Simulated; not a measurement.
**NaHoF4 (P4/mmm): Hubbard U and Hund's J by constrained RPA**

Aim: U, U′ and J for the Ho f shell of NaHoF4 (P4/mmm).

Program: an electronic-structure code. Level of theory: non-magnetic LDA, then constrained RPA, plane waves, PAW. Results are calculated unless marked as measured.

### Step 1. Set-up

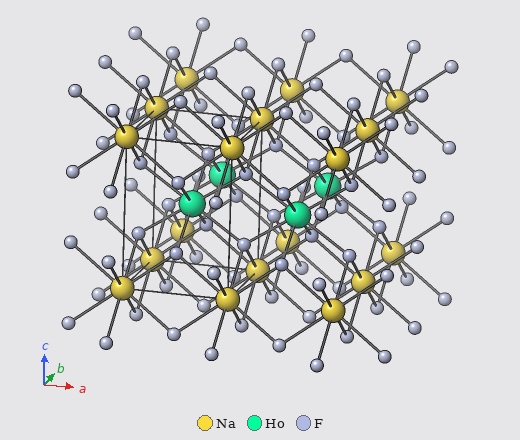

The cell as given, slightly off an axis (sodium yellow, holmium green, fluorine light blue). 2×2×1 cells are drawn. Some periodic images of atoms are drawn too.

The cell and positions are those that the Materials Project relaxed with its own functionals (PBE, PBE+U or r2SCAN), kept fixed. At the settings of the band run the largest force is still 0.06 eV/Å. Spin-orbit coupling is left out unless a step names it. The default PAW set here is soft_2. Its files were made with PBE.

### Step 2. LDA bands and orbital weights

This step: DFT, LDA, plane waves, PAW.

The input, input.yaml:

```yaml
crystal:
  lattice:
    - [0.0, -2.65854657, 2.65854657]
    - [0.0, -2.65854657, -2.65854657]
    - [5.41067548, 0.0, 0.0]
  atoms:
    - { symbol: Na, position: [0.0, 0.0, 0.0] }
    - { symbol: Ho, position: [0.5, 0.5, 0.5] }
    - { symbol: F, position: [0.5, 0.0, 0.73274685] }
    - { symbol: F, position: [0.0, 0.5, 0.26725315] }
    - { symbol: F, position: [0.5, 0.0, 0.26725315] }
    - { symbol: F, position: [0.0, 0.5, 0.73274685] }
kpoints:
  mp_grid: { grid: [8, 8, 4] }
  band_path:
    path:
      - [[0.0, 0.0, 0.0], [0.0, 0.5, 0.0], [0.5, 0.5, 0.0], [0.0, 0.0, 0.0], [0.0, 0.0, 0.5], [0.0, 0.5, 0.5], [0.5, 0.5, 0.5], [0.0, 0.0, 0.5]]
      - [[0.0, 0.5, 0.0], [0.0, 0.5, 0.5]]
      - [[0.5, 0.5, 0.0], [0.5, 0.5, 0.5]]
    npoints: 10
hamiltonian:
  xc: lda
scf:
  occupations: { method: gaussian, width: 0.08 }
  n_extra_bands: 21
  max_iter: 150
output:
  eigenvalues: true
  forces: true
  stress: true
  fatbands: true
  write_density: true
  write_potential: true
  elf: true
  volumetric_format: npy
```

Command:

```bash
dft run input.yaml --threads 4 --pin off --max-ram 9216MiB --backend cpu --events-out ev --progress --plain --runs-dir out
```

Numbers of over 12 decimals in the logs are rounded to 6 here.

The program printed:

```text
Ho: projections on atomic orbitals take those of the free atom [Kr 4d10] 4f11 5s2 5p6 5d0 6s2, of charge +0.00 (hamiltonian.pseudopotentials.projection_atoms); the dataset's partial waves leave at most 4.5e-4 of an orbital's norm unspanned inside its sphere
scf.n_extra_bands = 21 over 29 filled bands (N_el = 58.0): the run solves 50 bands
Engine: dft, aarch64-unknown-linux-gnu
Pseudopotentials: kind: paw
Pseudopotential: Na, paw, valence charge 9, recommended cutoff 420 eV (normal), Na.paw
Pseudopotential: Ho, paw, valence charge 21, recommended cutoff 420 eV (normal), Ho.paw
Pseudopotential: F, paw, valence charge 7, recommended cutoff 420 eV (normal), F.paw
Functional definition: SPW92
  exchange = slater_x
  correlation = pw_c
Crystal: 6 atoms, lattice volume = 76.484 Å³
Basis set: ecut = 420 eV, 1475 PW (Γ)
Bands: 50, of which v1, the nominal top of the filled ones, is band 29 counted from 1 (28 counted from 0)
Symmetry: 16 space group operations
Space group: P4/mmm (ITA 123), of the structure as read, at distance tolerance 4.2e-5 Å
k-points: 45 of 256
Non-local potential: Na, projectors of the file, l = 0: 3, l = 1: 2, l = 2: 1
Non-local potential: Ho, projectors of the file, l = 0: 3, l = 1: 2, l = 2: 2, l = 3: 3
Non-local potential: F, projectors of the file, l = 0: 2, l = 1: 2, l = 2: 1
PAW form: soft (Blöchl's): semilocal exchange-correlation on the pseudo side does not see the compensation charge
PAW frozen core: Na, regenerated for the run's functional, and the local potential with it (the file was generated under x = pbe(κ = 0.804, μ = 0.219515), c = pbe(β = 0.066725))
PAW frozen core: Ho, regenerated for the run's functional, and the local potential with it (the file was generated under x = pbe(κ = 0.804, μ = 0.219515), c = pbe(β = 0.066725))
PAW frozen core: F, regenerated for the run's functional, and the local potential with it (the file was generated under x = pbe(κ = 0.804, μ = 0.219515), c = pbe(β = 0.066725))
PAW one-centre angular grid: Na, 110 points (default); XC on 64 Gauss nodes
PAW one-centre angular grid: Ho, 590 points (default); XC on 64 Gauss nodes
PAW one-centre angular grid: F, 110 points (default); XC on 64 Gauss nodes
Initial density: superposition of atomic densities (neutral atoms: chi_scale 0, normalization atom), corrected by the library's trained network
Initial wavefunctions: pseudopotential atomic-orbital guess
Functional: x = slater, c = lda
SCF iter   1: F=—  HF=-15748.670872 eV  |F-HF|=—  |Δ(HF+E_count)|=         —  Δρ=3.75e-2  dr2=7.75e-1  ethr=1.77e-3  ⟨swp⟩=5.5  Hψ=9890  notcnv=0  defer=269
preconditioner: auto → LDOS  [metal: Δε(μ)=0.002 eV  Ē_g=21.717 eV  σ=0.080 eV  W_gap=0.01  n_scr=20 (ndim 8)  ℏωp=31.2 eV  f_vac=0.159  D(μ)=36.60/eV (n_scr^D=1056)  β→1.0]
SCF iter   2: F=—  HF=-15749.490881 eV  |F-HF|=—  |Δ(HF+E_count)|=   8.20e-1  Δρ=1.28e-1  dr2=3.38e0  ethr=1.34e-3  ⟨swp⟩=2.5  Hψ=3956  notcnv=0  defer=528  recentre
SCF iter   3: F=—  HF=-15749.189976 eV  |F-HF|=—  |Δ(HF+E_count)|=   3.01e-1  Δρ=8.62e-2  dr2=1.55e0  ethr=1.34e-3  ⟨swp⟩=2.1  Hψ=3401  notcnv=0  defer=528
SCF iter   4: F=—  HF=-15748.649729 eV  |F-HF|=—  |Δ(HF+E_count)|=   5.40e-1  Δρ=3.21e-2  dr2=2.69e-1  ethr=1.34e-3  ⟨swp⟩=2.0  Hψ=2752  notcnv=0  defer=502
SCF iter   5: F=—  HF=-15748.528933 eV  |F-HF|=—  |Δ(HF+E_count)|=   1.21e-1  Δρ=2.91e-2  dr2=2.96e-1  ethr=4.63e-4  ⟨swp⟩=1.2  Hψ=1735  notcnv=0  defer=519
SCF iter   6: F=—  HF=-15748.509644 eV  |F-HF|=—  |Δ(HF+E_count)|=   1.93e-2  Δρ=1.85e-2  dr2=1.86e-1  ethr=4.63e-4  ⟨swp⟩=1.0  Hψ=1729  notcnv=0  defer=519
SCF iter   7: F=—  HF=-15748.686417 eV  |F-HF|=—  |Δ(HF+E_count)|=   1.77e-1  Δρ=5.26e-2  dr2=6.19e-1  ethr=3.20e-4  ⟨swp⟩=1.1  Hψ=1731  notcnv=0  defer=519  recentre
SCF iter   8: F=—  HF=-15748.615867 eV  |F-HF|=—  |Δ(HF+E_count)|=   7.05e-2  Δρ=4.46e-2  dr2=4.55e-1  ethr=3.20e-4  ⟨swp⟩=1.0  Hψ=2610  notcnv=0  defer=521
SCF iter   9: F=—  HF=-15748.623542 eV  |F-HF|=—  |Δ(HF+E_count)|=   7.68e-3  Δρ=3.83e-2  dr2=3.66e-1  ethr=3.20e-4  ⟨swp⟩=1.1  Hψ=1730  notcnv=0  defer=521
SCF iter  10: F=—  HF=-15748.637270 eV  |F-HF|=—  |Δ(HF+E_count)|=   1.37e-2  Δρ=4.82e-2  dr2=5.14e-1  ethr=3.20e-4  ⟨swp⟩=1.0  Hψ=1727  notcnv=0  defer=521
[...]
SCF iter  15: F=—  HF=-15748.501116 eV  |F-HF|=—  |Δ(HF+E_count)|=   1.60e-2  Δρ=3.51e-2  dr2=2.60e-1  ethr=9.34e-5  ⟨swp⟩=1.0  Hψ=1729  notcnv=0  defer=520  recentre
SCF iter  16: F=—  HF=-15748.482707 eV  |F-HF|=—  |Δ(HF+E_count)|=   1.84e-2  Δρ=9.85e-3  dr2=2.51e-2  ethr=9.34e-5  ⟨swp⟩=1.0  Hψ=2097  notcnv=0  defer=520
SCF iter  17: F=—  HF=-15748.477241 eV  |F-HF|=—  |Δ(HF+E_count)|=   5.47e-3  Δρ=5.02e-3  dr2=5.62e-3  ethr=4.32e-5  ⟨swp⟩=1.0  Hψ=2045  notcnv=0  defer=520
SCF iter  18: F=—  HF=-15748.476755 eV  |F-HF|=—  |Δ(HF+E_count)|=   4.86e-4  Δρ=2.23e-3  dr2=1.37e-3  ethr=9.68e-6  ⟨swp⟩=1.0  Hψ=1916  notcnv=0  defer=520
SCF iter  19: F=—  HF=-15748.476637 eV  |F-HF|=—  |Δ(HF+E_count)|=   1.18e-4  Δρ=7.90e-4  dr2=8.66e-5  ethr=2.37e-6  ⟨swp⟩=1.0  Hψ=1722  notcnv=0  defer=520
SCF iter  20: F=—  HF=-15748.476562 eV  |F-HF|=—  |Δ(HF+E_count)|=   7.52e-5  Δρ=3.30e-4  dr2=2.23e-5  ethr=1.49e-7  ⟨swp⟩=2.1  Hψ=2004  notcnv=0  defer=520
SCF iter  21: F=—  HF=-15748.476559 eV  |F-HF|=—  |Δ(HF+E_count)|=   2.39e-6  Δρ=1.96e-4  dr2=1.02e-5  ethr=3.84e-8  ⟨swp⟩=1.0  Hψ=1722  notcnv=0  defer=520
SCF iter  22: F=—  HF=-15748.476558 eV  |F-HF|=—  |Δ(HF+E_count)|=   1.24e-6  Δρ=5.11e-5  dr2=1.04e-6  ethr=1.76e-8  ⟨swp⟩=1.0  Hψ=1722  notcnv=0  defer=520
SCF iter  23: F=—  HF=-15748.476558 eV  |F-HF|=—  |Δ(HF+E_count)|=   5.40e-8  Δρ=1.55e-5  dr2=1.26e-7  ethr=1.79e-9  ⟨swp⟩=1.0  Hψ=1722  notcnv=0  defer=520
SCF iter  24: F=-15748.476558 eV  HF=-15748.476558 eV  |F-HF|=1.33e-8  |Δ(HF+E_count)|=   6.93e-9  Δρ=5.39e-6  dr2=8.42e-9  ethr=1.72e-10  ⟨swp⟩=14.3  Hψ=16061  notcnv=0
SCF 1 converged in 24 iterations: F = -15748.476558 eV  dr2 = 8.42e-9
  greatest PAW one-centre occupation: 0.999 electrons in one spin orbital (limit 2), on the Na atom at site 0 (counted from 0), in its partial waves of l = 0
NSCF: frozen V_eff on 93 k-points
SCF converged after 24 iterations
Free energy (F): -15748.476558 eV
Harris-Foulkes:  -15748.476558 eV  (|F-HF|=1.33e-8)
Internal energy: -15748.289335 eV  (E = F + TS)
E sigma→0 (E₀):  -15748.382946 eV
Entropy (-TS):   -0.187223 eV (-31.204 meV/atom)
Fermi energy:    5.957780 eV
--- Per-component energies (eV) ---
  E_band       = -344.066201
  E_kinetic    = 1319.891835
  E_local      = -7459.623332  (includes V_loc(G=0)·N_el)
  E_nonlocal   = 1043.532259
  E_hartree    = 2972.506938
  E_xc         = -547.441977
  E_vxc        = -681.987022  (∫ρ·V_xc dr)
  E_paw        = -7770.598402  (= ΣΔE_a)
  E_vpaw       = -510.907385  (= ΣTr[D̂ρ^β])
  E_aug_tail   = 0.008270  (compensation charges beyond the density's cutoff)
  E_ewald      = -5308.882983
  E_core_change = 2.318057  (= ΣΔE_core)
  E_smearing   = -0.187223  (= −TS)
  E_closure    = 0.000000  (closes the sum)
  Σ components = -15748.476558   (vs F -15748.476558, Δ=0.00e0)
--- Forces (eV/Å), atoms counted from 1 ---
  atom   1  Na     0.00000000    -0.00000000    -0.00000000
  atom   2  Ho     0.00000000     0.00000000     0.00000000
  atom   3  F     -0.06417788     0.00000000     0.00000000
  atom   4  F      0.06417788    -0.00000000     0.00000000
  atom   5  F      0.06417788    -0.00000000    -0.00000000
  atom   6  F     -0.06417788     0.00000000    -0.00000000
  max |Σ_I F_I| component: 2.78e-17 eV/Å
--- Stress (GPa, compression-positive) ---
       -2.829427      -0.000000       0.000000
       -0.000000      -3.600711       0.000000
        0.000000      -0.000000      -3.600711
  P = ⅓ Tr σ = -3.3436 GPa (-33.436 kbar)
--- Band table (eV; the first three rows and the last of 45) ---
  k-point 0: bands = [... 25 lower, 5.8907, 5.8907, 5.9429, 5.9999, 6.0163, 6.0163, 10.9541, 11.9569, ... 17 higher]
  k-point 1: bands = [... 25 lower, 5.8910, 5.8910, 5.9167, 5.9753, 6.0186, 6.0186, 11.5158, 12.0986, ... 17 higher]
  k-point 2: bands = [... 25 lower, 5.8914, 5.8914, 5.8938, 5.9562, 6.0209, 6.0209, 12.1696, 13.0111, ... 17 higher]
  k-point 44: bands = [... 25 lower, 5.8320, 5.8365, 5.9173, 5.9173, 5.9323, 6.1373, 12.0113, 13.3129, ... 17 higher]
```

It took 8.8 s on 4 threads of Arm Neoverse V1, shared host; peak memory 0.52 GiB.

Numbers from this step:

| Item | Value |
| --- | --- |
| pressure | -3.344 GPa |

Electronic bands along the path, in eV, zero at the Fermi level:

```tsv
point	band 26	band 27	band 28	band 29	band 30	band 31	band 32	band 33
Γ	-0.07	-0.07	-0.01	0.04	0.06	0.06	5.00	6.00
X	-0.12	-0.05	-0.04	-0.02	0.03	0.03	6.09	7.14
M	-0.13	-0.10	-0.06	-0.06	-0.02	0.19	5.92	6.51
Γ	-0.07	-0.07	-0.01	0.04	0.06	0.06	5.00	6.00
Z	-0.07	-0.07	-0.06	0.00	0.06	0.06	6.21	7.05
R	-0.12	-0.06	-0.05	-0.01	0.01	0.03	6.91	7.16
A	-0.13	-0.12	-0.04	-0.04	-0.03	0.18	6.05	7.36
Z	-0.07	-0.07	-0.06	0.00	0.06	0.06	6.21	7.05
jump to X	-0.12	-0.05	-0.04	-0.02	0.03	0.03	6.09	7.14
R	-0.12	-0.06	-0.05	-0.01	0.01	0.03	6.91	7.16
jump to M	-0.13	-0.10	-0.06	-0.06	-0.02	0.19	5.92	6.51
A	-0.13	-0.12	-0.04	-0.04	-0.03	0.18	6.05	7.36
```

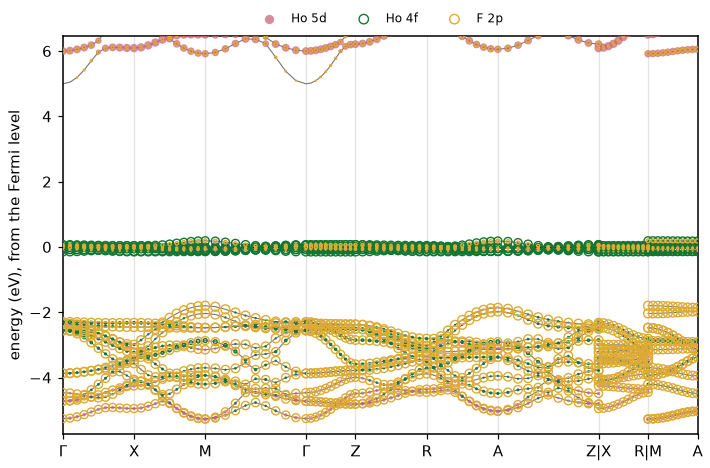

Electronic bands along the path; dots are coloured as in the legend, and their area grows with the weight.

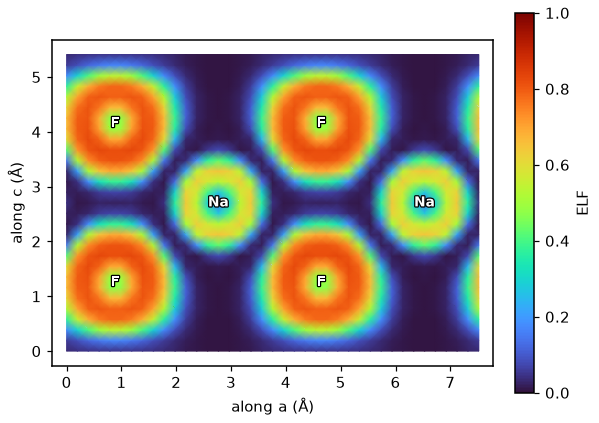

ELF in the ac plane at fractional y = 0.000, with atoms of Na and F within 0.2 Å of it. It is the smooth field of the valence electrons, not physical close to the nuclei. The map starts off the cell's origin, so that atoms lie inside it.

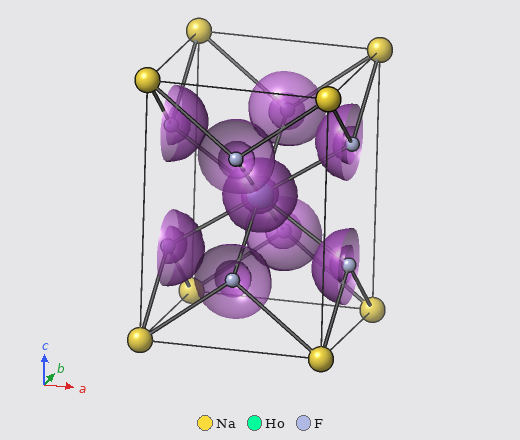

Surface of ELF = 0.75.

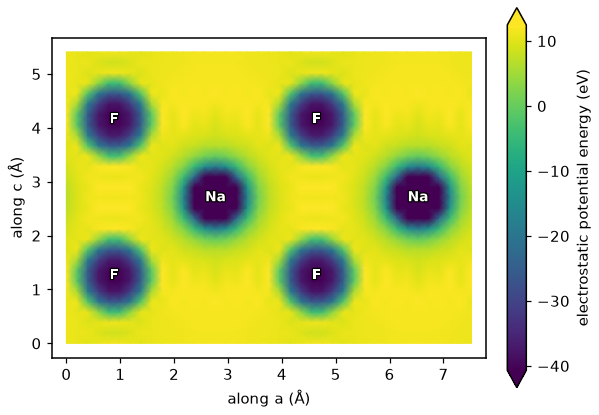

Electrostatic potential energy in the ac plane at fractional y = 0.000, with atoms of Na and F within 0.2 Å of it. With pseudopotentials it is smooth inside the atoms' cores, unlike the true potential. The map starts off the cell's origin, so that atoms lie inside it.

(Part 1 of 2 ends here.)

[Paths, hosts, dates, memory and timing lines, banners, echoed tables and standing remarks are left out of the program output.]

[Logs are printed without paths, hosts, clocks, repeated set-up lines and the standing remarks that a program may print on its own settings, such as how far it seeks lower states.]

[Runs of the session that timed out or met a known fault of the program may be left out.]

[Hosts, paths, dates, database ids (printed as entryN), source tags and the programs' standing remarks are cut or masked in the printed files.]
